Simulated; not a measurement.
# TiSi₂: what the fields show

```
Ti Si
1.0
     3.51350   -0.00006   -3.55773
     3.51350   -0.00006    3.55773
    -1.75663   -6.67570    0.00000
Ti Si
4 8
Direct
  0.07375 0.82375 0.79501
  0.57375 0.32375 0.79501
  0.92625 0.17625 0.20499
  0.42625 0.67625 0.20499
  0.90500 0.65500 0.11997
  0.40500 0.15500 0.11997
  0.09500 0.34500 0.88003
  0.59500 0.84500 0.88003
  0.74979 0.49979 0.49915
  0.24979 0.99979 0.49915
  0.25021 0.50021 0.50085
  0.75021 0.00021 0.50085
```

Space group Cmcm; a structure from a database of computed crystals, not necessarily the ambient phase; computed without spin polarisation.

The calculation used DFT PBEsol, scalar-relativistic, plane waves, PAW.

In a PAW calculation such maps are meaningful between the atoms, not at the nuclei.

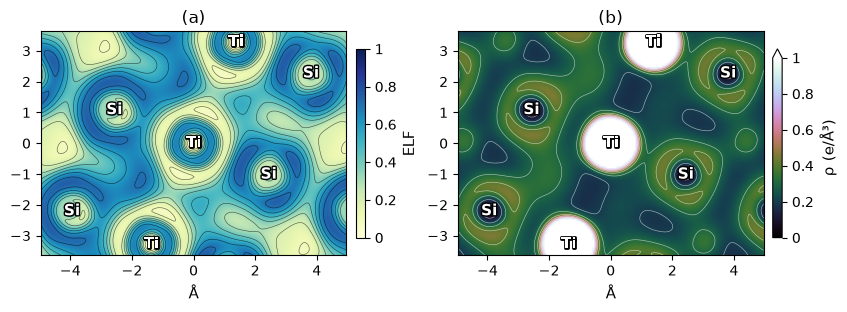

Figure 1. (a) ELF; (b) valence pseudo-density on the (111) plane of the calculation cell.

> Describe what can be read from this map.

The section cuts through Ti and Si sites.
Ti–Si (2.64 Å): ρ is about 0.31 e/Å³ halfway; the ELF peaks at about 0.75 in the valence shell of Si, 0.9 Å from its nucleus, and is about 0.45 at the midpoint.
Ti–Si (2.79 Å): ρ is about 0.25 e/Å³ halfway; the ELF peaks at about 0.60 in the valence shell of Si, 1.0 Å from its nucleus, and is about 0.35 at the midpoint.
Between the atoms the lowest density in this plane is 0.17 e/Å³.
The features right at Ti lie inside the PAW spheres, where the map follows smoothed inner orbitals and isn't to be read closely.

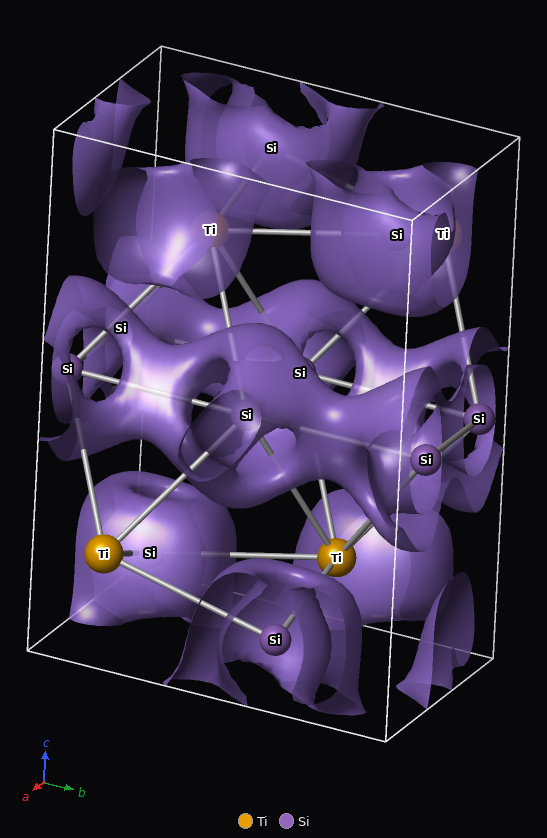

Figure 2. Isosurface of the electron localisation function at 0.65 (purple), seen slightly off an axis. Only the valence region is drawn (cores and ρ < 0.01 e/Å³ removed). Sticks mark near contacts.

> Identify the bonds, lone pairs and shells in this picture.

The surface consists of channels that run through the cell in one direction and sheets that run through the cell in two directions, counted in one cell of 12 atoms. Regions shared between cells count once.


Si–Si (2.39 Å): the ELF peaks at about 0.70 between the atoms. Ti–Si (2.56 Å): the ELF peaks at about 0.75 in the valence shell of Si, 0.9 Å from its nucleus, and is about 0.40 at the midpoint.

> Metal or insulator at this level of theory?

It is gapless in this calculation (a metal or semimetal).

Timing: the PBEsol cell relaxation behind this (12 atoms in its input) needed 72 s (wall time) on 2 threads of Intel Xeon Platinum 8488C (Sapphire Rapids), with a peak memory of 1 GiB. The command was `dft run input.yaml --threads 2 --pin off --max-ram 5120MiB --backend cpu --events-out ev --progress --plain --runs-dir out`. The host was shared, and the program was a development build.
